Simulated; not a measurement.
# Migration path: V_F in LiPF₆

An F vacancy in LiPF₆ (R3̄), in a supercell of 64 atoms with charge +1. A path for an F atom between two relaxed sites was found by the nudged elastic band method with five images, the highest of which climbs to the saddle (r²SCAN). Points are images; the line only guides the eye.

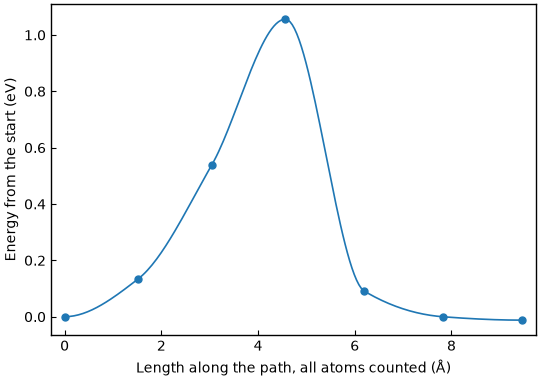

The barrier is 1.06 eV, the same both ways to within 0.01 eV. At the highest image the moving F atom is 2.01 Å from its nearest neighbour, a P atom, against 1.62 Å at the start. With an assumed attempt frequency of 10¹³ per second, that means about 230 hops per second at 500 K. Charged cells stand in a uniform background. Whether LiPF₆ takes this structure at room conditions isn't tested here.

Values given without a source come from calculations.

Run time: 13 min on 8 threads of Arm Neoverse V2, shared host (nudged elastic band, r2SCAN, Li8P8F47, 63 atoms, charge +1, k-mesh 1×1×1, cutoff 500 eV).
